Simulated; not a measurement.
**Li_i (8-fold void) (+1) in a 54-atom cell of LiF (Fm-3m)**

Aim: the structure, spin and electronic states of Li_i (8-fold void) in LiF (Fm-3m) with charge +1. The model is a cell of 54 host atoms with 1 Li put in.

Program: an electronic-structure code. Level of theory: plane-wave PAW DFT, PBEsol and HSE06; relaxation and single points of a defect supercell at fixed charge in a uniform background. Results are calculated unless marked as measured.

## (1) The starting structure

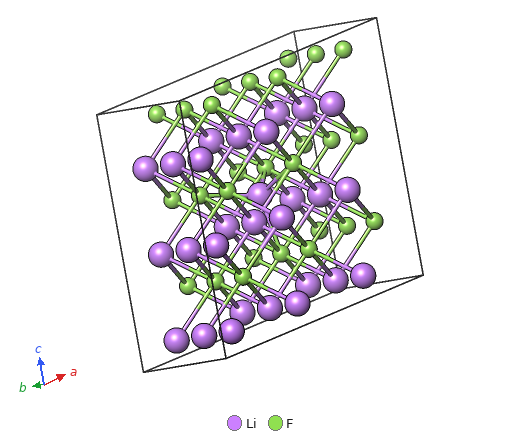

The starting structure, seen slightly off an axis (lithium purple, fluorine green). Bonds to atoms that aren't drawn are left out.

The cell holds 55 atoms: 28 Li and 27 F. Its edges and angles: a = 8.499 Å, b = 8.499 Å, c = 8.499 Å, α = 60.0°, β = 60.0°, γ = 60.0°. It derives from LiF (space group Fm-3m). Nearest the centre at fractional (0.083, 0.750, 0.750): Li55 at 0.00 Å, Li17 at 1.73 Å, F54 at 1.73 Å, F16 at 1.73 Å, F12 at 1.73 Å, Li5 at 1.73 Å, Li13 at 1.73 Å, Li35 at 1.73 Å. The cell carries charge +1.

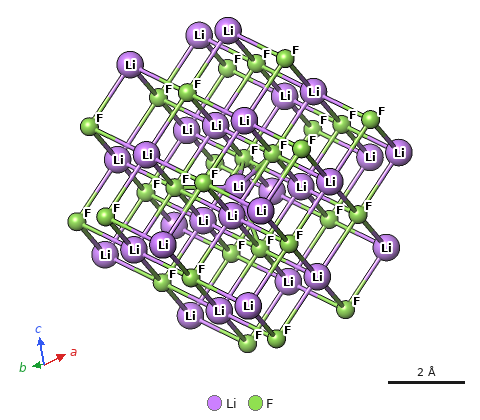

The atoms within 5 Å of the centre.

Coordinates:

```xyz
55
Lattice="0.0000 6.0099 6.0099 6.0099 0.0000 6.0099 6.0099 6.0099 0.0000" Properties=species:S:1:pos:R:3 pbc="T T T"
Li    0.0000    0.0000    0.0000
F     2.0033    2.0033    2.0033
Li    2.0033    2.0033    0.0000
F     4.0066    4.0066    2.0033
Li    4.0066    4.0066    0.0000
F     6.0099    6.0099    2.0033
Li    2.0033    0.0000    2.0033
F     4.0066    2.0033    4.0066
Li    4.0066    2.0033    2.0033
F     6.0099    4.0066    4.0066
Li    6.0099    4.0066    2.0033
F     8.0132    6.0099    4.0066
Li    4.0066    0.0000    4.0066
F     6.0099    2.0033    6.0099
Li    6.0099    2.0033    4.0066
F     8.0132    4.0066    6.0099
Li    8.0132    4.0066    4.0066
F    10.0165    6.0099    6.0099
Li    0.0000    2.0033    2.0033
F     2.0033    4.0066    4.0066
Li    2.0033    4.0066    2.0033
F     4.0066    6.0099    4.0066
Li    4.0066    6.0099    2.0033
F     6.0099    8.0132    4.0066
Li    2.0033    2.0033    4.0066
F     4.0066    4.0066    6.0099
Li    4.0066    4.0066    4.0066
F     6.0099    6.0099    6.0099
Li    6.0099    6.0099    4.0066
F     8.0132    8.0132    6.0099
Li    4.0066    2.0033    6.0099
F     6.0099    4.0066    8.0132
Li    6.0099    4.0066    6.0099
F     8.0132    6.0099    8.0132
Li    8.0132    6.0099    6.0099
F    10.0165    8.0132    8.0132
Li    0.0000    4.0066    4.0066
F     2.0033    6.0099    6.0099
Li    2.0033    6.0099    4.0066
F     4.0066    8.0132    6.0099
Li    4.0066    8.0132    4.0066
F     6.0099   10.0165    6.0099
Li    2.0033    4.0066    6.0099
F     4.0066    6.0099    8.0132
Li    4.0066    6.0099    6.0099
F     6.0099    8.0132    8.0132
Li    6.0099    8.0132    6.0099
F     8.0132   10.0165    8.0132
Li    4.0066    4.0066    8.0132
F     6.0099    6.0099   10.0165
Li    6.0099    6.0099    8.0132
F     8.0132    8.0132   10.0165
Li    8.0132    8.0132    8.0132
F    10.0165   10.0165   10.0165
Li    9.0148    5.0082    5.0082
```

Known beforehand: the electronic dielectric constant, 2.09, and the static one, 9.46, from a response run on this crystal (DFPT, PBEsol) at that run's own cell.

The cell's shortest repeat is 8.5 Å.

## (2) Relaxing the atoms, PBEsol

Random displacements of about 0.05 Å break the site symmetry at the start, so that the relaxation can reach a distorted minimum if there is one. Forces are taken at one point at (¼, ¼, ¼). The cell holds 1 electron fewer than the neutral one, with a uniform background that keeps it neutral on the whole.

qp1.relax/input.yaml reads:

```yaml
crystal:
  lattice:
    - [0.0, 2.00329385, 2.00329385]
    - [2.00329385, 0.0, 2.00329385]
    - [2.00329385, 2.00329385, 0.0]
  atoms:
    - { symbol: Li, position: [0.0, 0.0, 0.0] }
    - { symbol: F, position: [0.5, 0.5, 0.5] }
  supercell: [3, 3, 3]
  defects: [{ interstitial: { symbol: Li, position: [0.083333, 0.75, 0.75] } }]
total_charge: 1
basis:
  ecutwfc: 420
  xc_grid: 2
hamiltonian:
  xc: pbesol
  pseudopotentials: { kind: paw, paw: { folder: soft_1 }, xc_functional: pbe }
kpoints:
  mp_grid: { grid: [1, 1, 1], shift: [0.25, 0.25, 0.25] }
scf:
  occupations: { method: fixed }
  max_iter: 80
output:
  forces: true
  charged_corrections:
    epsilon: 2.09
    static_epsilon: 9.46
    defect_position: [0.083333, 0.75, 0.75]
relax:
  f_tol: 0.02
  max_steps: 60
  random_displacement: { amplitude: 0.05, seed: 2154 }
checkpoint:
  write: "../qp1.relax.run"
  compress: false
  write_wavefunctions: true
  write_every: 100000
```

The run is started by

```
$ dft run input.yaml --threads 8 --pin off --max-ram 18841MiB --backend cpu --events-out ev --progress --plain --runs-dir out
```

Numbers of over 12 decimals in the logs are rounded to 6 here.

Log:

```text
[... repeated set-up lines and file paths are left out, and long positions are rounded to six places ...]
Engine: dft, aarch64-unknown-linux-gnu
Pseudopotentials: kind: paw
Pseudopotential: Li, paw, valence charge 3, recommended cutoff 420 eV (normal), soft_1/Li.paw
Pseudopotential: F, paw, valence charge 7, recommended cutoff 420 eV (normal), soft_1/F.paw
Functional definition: PBEsol
  exchange = pbesol_x
  correlation = pbesol_c
Crystal: 55 atoms, lattice volume = 434.138 Å³
Basis set: ecut = 420 eV, 8441 PW (Γ), exchange–correlation on 120×120×120 points (8 copies of the dense FFT grid, shifted against one another)
Bands: 191, of which v1, the nominal top of the filled ones, is band 136 counted from 1 (135 counted from 0)
Symmetry: 1 space group operations
k-points: 1
Non-local potential: Li, projectors of the file, l = 0: 3, l = 1: 2, l = 2: 1
Non-local potential: F, projectors of the file, l = 0: 2, l = 1: 2, l = 2: 1
PAW form: soft (Blöchl's): semilocal exchange-correlation on the pseudo side does not see the compensation charge
PAW frozen core: F, regenerated for the run's functional, and the local potential with it (the file was generated under x = pbe(κ = 0.804, μ = 0.219515), c = pbe(β = 0.066725))
PAW one-centre angular grid: Li, 110 points (default); XC on 64 Gauss nodes
PAW one-centre angular grid: F, 110 points (default); XC on 64 Gauss nodes
Initial density: superposition of atomic densities (chi_scale 0.1, normalization cell, long waves kept (reshape's long-wave potential 0.26 eV rms))
Initial wavefunctions: pseudopotential atomic-orbital guess
Functional: x = pbesol(κ = 0.804, μ = 0.123457), c = pbesol(β = 0.046)
SCF iter   1: F=—  HF=-27380.737919 eV  |F-HF|=—  |Δ(HF+E_count)|=         —  Δρ=6.43e-2  dr2=1.11e1  ethr=3.10e-3  ⟨swp⟩=4.0  Hψ=661  notcnv=0  defer=51
preconditioner: auto → Resta (q_TF=auto, 2.524 Å⁻¹)  ε∞=2.8  [insulator: Δε(μ)=7.725 eV  Ē_g=19.617 eV  n_scr=112 (ndim 8)  ℏωp=26.2 eV  f_vac=0.000  ε∞_Penn≈2.8]
SCF iter   2: F=—  HF=-27381.840378 eV  |F-HF|=—  |Δ(HF+E_count)|=    1.10e0  Δρ=3.56e-2  dr2=3.27e0  ethr=3.10e-3  ⟨swp⟩=2.0  Hψ=283  notcnv=0  defer=49
SCF iter   3: F=—  HF=-27382.685169 eV  |F-HF|=—  |Δ(HF+E_count)|=   8.45e-1  Δρ=1.63e-2  dr2=6.28e-1  ethr=1.20e-3  ⟨swp⟩=3.0  Hψ=260  notcnv=0  defer=53
SCF iter   4: F=—  HF=-27382.570481 eV  |F-HF|=—  |Δ(HF+E_count)|=   1.15e-1  Δρ=2.13e-3  dr2=1.02e-2  ethr=2.31e-4  ⟨swp⟩=2.0  Hψ=282  notcnv=0  defer=53
SCF iter   5: F=—  HF=-27382.585389 eV  |F-HF|=—  |Δ(HF+E_count)|=   1.49e-2  Δρ=4.44e-4  dr2=5.06e-4  ethr=3.75e-6  ⟨swp⟩=2.0  Hψ=283  notcnv=0  defer=53
SCF iter   6: F=—  HF=-27382.585930 eV  |F-HF|=—  |Δ(HF+E_count)|=   5.41e-4  Δρ=2.62e-4  dr2=1.60e-4  ethr=1.86e-7  ⟨swp⟩=2.0  Hψ=252  notcnv=0  defer=52
SCF iter   7: F=-27382.585911 eV  HF=-27382.585904 eV  |F-HF|=6.23e-6  |Δ(HF+E_count)|=   2.62e-5  Δρ=3.68e-5  dr2=2.94e-6  ethr=3.68e-9  ⟨swp⟩=2.0  Hψ=580  notcnv=0
SCF 1 converged in 7 iterations: F = -27382.585911 eV  dr2 = 2.94e-6
  greatest PAW one-centre occupation: 1.001 electrons in one spin orbital (limit 2), on the Li atom at site 54 (counted from 0), in its partial waves of l = 0
relax step   1: F+E_penalty+E_count = -27382.58591051 eV  Δ(F+E_penalty+E_count) = +0.000e0 eV  max|allowed force component| = 2.082e0 eV/Å  Δτ_max = 0.0000 Å  (7 SCF iters, dr2 threshold 1.00e-5 eV, accepted)
[... the SCF cycles and remarks between the steps are left out from here to the last step ...]
relax step   2: F+E_penalty+E_count = -27383.81879524 eV  Δ(F+E_penalty+E_count) = -1.233e0 eV  max|allowed force component| = 1.504e0 eV/Å  Δτ_max = 0.0837 Å  (5 SCF iters, dr2 threshold 1.00e-4 eV, accepted)
relax step   3: F+E_penalty+E_count = -27385.03727981 eV  Δ(F+E_penalty+E_count) = -1.218e0 eV  max|allowed force component| = 5.059e-1 eV/Å  Δτ_max = 0.2000 Å  (6 SCF iters, dr2 threshold 1.00e-4 eV, accepted)
relax step   4: F+E_penalty+E_count = -27385.22862711 eV  Δ(F+E_penalty+E_count) = -1.913e-1 eV  max|allowed force component| = 2.049e-2 eV/Å  Δτ_max = 0.1295 Å  (6 SCF iters, dr2 threshold 2.90e-5 eV, accepted)
relax step   5: F+E_penalty+E_count = -27385.22862854 eV  Δ(F+E_penalty+E_count) = -1.428e-6 eV  max|allowed force component| = 2.071e-2 eV/Å  Δτ_max = 0.0000 Å  (4 SCF iters, accepted)
SCF iter   1: F=—  HF=-27385.228639 eV  |F-HF|=—  |Δ(HF+E_count)|=         —  Δρ=6.37e-4  dr2=7.49e-4  ethr=4.10e-6  ⟨swp⟩=4.0  Hψ=334  notcnv=0  defer=53
SCF iter   2: F=—  HF=-27385.228866 eV  |F-HF|=—  |Δ(HF+E_count)|=   2.28e-4  Δρ=3.35e-4  dr2=2.19e-4  ethr=2.75e-7  ⟨swp⟩=1.0  Hψ=199  notcnv=0  defer=51
SCF iter   3: F=—  HF=-27385.228969 eV  |F-HF|=—  |Δ(HF+E_count)|=   1.03e-4  Δρ=1.21e-4  dr2=3.72e-5  ethr=8.04e-8  ⟨swp⟩=2.0  Hψ=271  notcnv=0  defer=46
SCF iter   4: F=—  HF=-27385.229141 eV  |F-HF|=—  |Δ(HF+E_count)|=   1.72e-4  Δρ=1.84e-5  dr2=7.48e-7  ethr=1.37e-8  ⟨swp⟩=2.0  Hψ=251  notcnv=0  defer=46
SCF iter   5: F=-27385.229142 eV  HF=-27385.229142 eV  |F-HF|=2.54e-8  |Δ(HF+E_count)|=   6.28e-7  Δρ=5.17e-6  dr2=6.62e-8  ethr=3.68e-11  ⟨swp⟩=4.0  Hψ=487  notcnv=0
SCF 6 converged in 5 iterations: F = -27385.229142 eV  dr2 = 6.62e-8
relax step   6: F+E_penalty+E_count = -27385.22914189 eV  Δ(F+E_penalty+E_count) = -5.133e-4 eV  max|allowed force component| = 6.544e-3 eV/Å  Δτ_max = 0.0092 Å  (5 SCF iters, accepted)
NSCF: frozen V_eff on 1 k-points
the band table was solved once a step of the walk had ended and its energy, with any forces and stress, was formed, with the checks that follow a solve (913 applications of the Hamiltonian). They found nothing against the state; [...]
SCF converged after 5 iterations
Free energy (F): -27385.229142 eV
Harris-Foulkes:  -27385.229142 eV  (|F-HF|=2.54e-8)
Internal energy: -27385.229142 eV  (E = F + TS)
E sigma→0 (E₀):  -27385.229142 eV
Fermi energy:    1.126245 eV
--- Per-component energies (eV) ---
  E_band       = -3190.622608
  E_kinetic    = 5839.746366
  E_local      = -17555.267166  (includes V_loc(G=0)·N_el)
  E_nonlocal   = 1821.602906
  E_hartree    = 6066.864265
  E_xc         = -2321.890314
  E_vxc        = -2999.636125  (∫ρ·V_xc dr)
  E_paw        = -5987.904819  (= ΣΔE_a)
  E_vpaw       = -2430.800700  (= ΣTr[D̂ρ^β])
  E_aug_tail   = 0.026522  (compensation charges beyond the density's cutoff)
  E_ewald      = -15249.552855
  E_core_change = 1.145952  (= ΣΔE_core)
  E_smearing   = -0.000000  (= −TS)
  E_closure    = 0.000000  (closes the sum)
  E_deformation_potential = 16.159297  (in the stress; not in F)
  Σ components = -27385.229142   (vs F -27385.229142, Δ=0.00e0)
--- Forces (eV/Å), atoms counted from 1 ---
  atom   1  Li     0.00071818    -0.00016443     0.00036328
  atom   2  F     -0.00002287    -0.00003261     0.00008679
  [... 2 atoms left out ...]
  atom   5  Li    -0.00044616     0.00029854    -0.00015828
  [... 6 atoms left out ...]
  atom  12  F     -0.00282837     0.00156975    -0.00300641
  atom  13  Li    -0.00012525    -0.00023612    -0.00001152
  [... 2 atoms left out ...]
  atom  16  F     -0.00361166    -0.00170470     0.00235189
  atom  17  Li    -0.00046279    -0.00055674    -0.00032570
  atom  18  F     -0.00350563    -0.00281956    -0.00188057
  [... 16 atoms left out ...]
  atom  35  Li     0.00037933    -0.00049629    -0.00011664
  [... 12 atoms left out ...]
  atom  48  F      0.00027780    -0.00034078    -0.00021450
  [... 5 atoms left out ...]
  atom  54  F     -0.00102540     0.00102802     0.00051742
  atom  55  Li     0.00654504     0.00210217     0.00325583
  max |Σ_I F_I| component: 6.07e-5 eV/Å
--- Charged-cell corrections in eV (Makov–Payne, q = +1.000 e, ε = 9.460) ---
  F (periodic)     = -27385.229142  (uncorrected; the corrections below are reported, never added to it)
  E_corr1          = +0.290309  (monopole, q²α_M/2εL)
  F Makov-Payne    = -27384.938833  (F + E_corr1; no measured alignment; for a localised charge, not one spread in a band: unchecked)
  no potential alignment in this run, which stands beside a crystal: run the host's input off dft write-host-input, and read the two finished runs by dft place-levels (neither reads a slab, a wire or a sheet, whose cell leaves a vacuum)
--- Band table (eV) ---
  k-point 0: bands = ["-39.5932", "-39.3793", "-39.3719", "-39.3716", [... 183 left out ...] "18.4442", "18.4898", "18.4903", "18.9945"]
--- Relaxed structure (6 steps of the walk, 6 accepted, 0 SCFs on fresh bases) ---
  F+E_penalty+E_count = -27385.22914189 eV   max|allowed force component| = 6.544e-3 eV/Å
  atoms:
    - { symbol: Li, position: [-0.001352, 0.002399, 0.003053] }
    - { symbol: F, position: [0.165543, 0.167195, 0.167830] }
    [... 2 atoms left out ...]
    - { symbol: Li, position: [-0.018093, 0.052773, 0.649951] }
    [... 6 atoms left out ...]
    - { symbol: F, position: [0.165906, 0.500555, 0.833996] }
    - { symbol: Li, position: [-0.018078, 0.649364, 0.053420] }
    [... 2 atoms left out ...]
    - { symbol: F, position: [0.165754, 0.833423, 0.501231] }
    - { symbol: Li, position: [-0.018556, 0.648936, 0.649513] }
    - { symbol: F, position: [0.165584, 0.833147, 0.833873] }
    [... 16 atoms left out ...]
    - { symbol: Li, position: [0.385228, 0.649343, 0.650029] }
    [... 12 atoms left out ...]
    - { symbol: F, position: [0.831266, 0.498711, 0.834323] }
    [... 5 atoms left out ...]
    - { symbol: F, position: [0.832881, 0.833422, 0.834024] }
    - { symbol: Li, position: [0.082253, 0.749832, 0.750524] }
```

Run time: 9.6 s. Hardware: 8 threads of Arm Neoverse V2, shared host; peak memory 0.83 GiB.

The steps of the relaxation:

```csv
step,energy less that of the first step (eV),largest force component (eV/Å)
1,0.0000,2.0824
2,-1.2329,1.5043
3,-2.4514,0.5059
4,-2.6427,0.0205
5,-2.6427,0.0207
6,-2.6432,0.0065
```

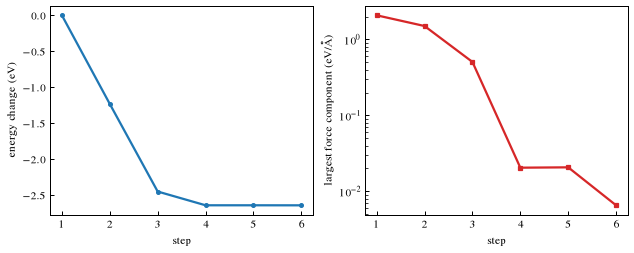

Energy and largest force along the relaxation.

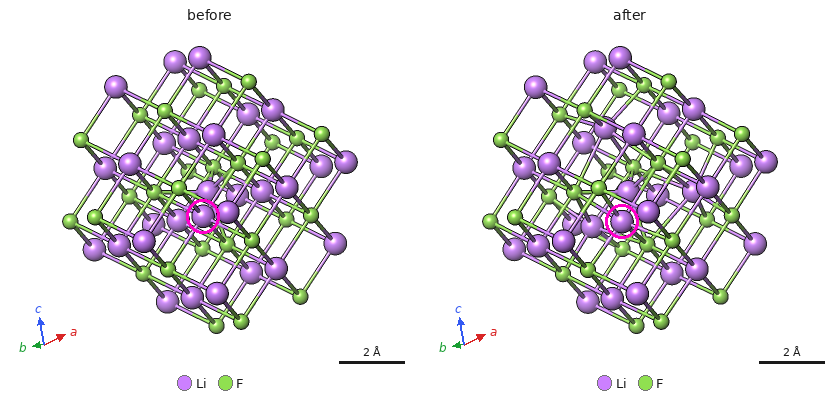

Before and after: the atoms that start within 5 Å of the centre. Li17, which moves most, is ringed if it is among them.

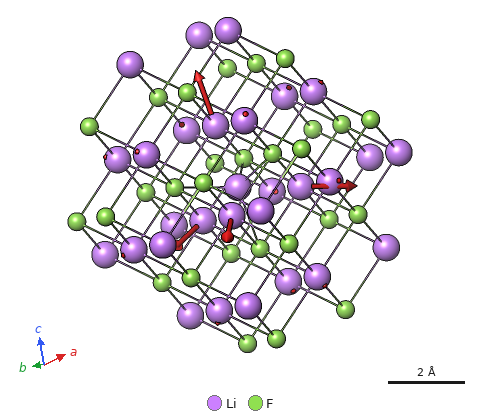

Displacements in the relaxation from the typed sites near the centre, exaggerated, the mean shift taken out; the longest in the cell stands for 0.37 Å.

The atoms that moved most (Å, from the sites as typed, ahead of the random displacement, the mean shift of all atoms taken out):

```csv
atom,dx,dy,dz,length
Li17,-0.215,-0.215,-0.215,0.372
Li13,0.212,0.212,-0.209,0.366
Li5,0.212,-0.209,0.212,0.365
Li35,-0.209,0.212,0.211,0.365
Li25,-0.010,0.028,-0.010,0.031
Li23,0.010,0.010,0.028,0.031
Li37,0.028,-0.010,-0.010,0.031
Li21,-0.010,-0.010,0.028,0.031
```

The largest force component ends at 0.0065 eV/Å, within the tolerance of 0.02 eV/Å. The energy fell by 2.64 eV, counted from the randomly displaced start.

Neighbours of Li55 at the end:

```csv
atom,distance (Å)
F12,1.730
F16,1.730
F54,1.731
F18,1.735
Li17,2.101
Li13,2.102
Li5,2.102
Li35,2.103
```

(Part 1 of 2 ends here.)

[Logs are printed without paths, hosts, clocks, repeated set-up lines and the standing remarks that a program may print on its own settings, such as how far it seeks lower states.]

[Hosts, paths, dates, database ids (printed as entryN), source tags and the programs' standing remarks are cut or masked in the printed files.]

[A defect's name tells the site on which it was built; relaxed atoms can leave that site.]

[For some hosts the program warned that the k-mesh of the response run may be too coarse for force constants and the static dielectric constant; such warnings are not shown here.]
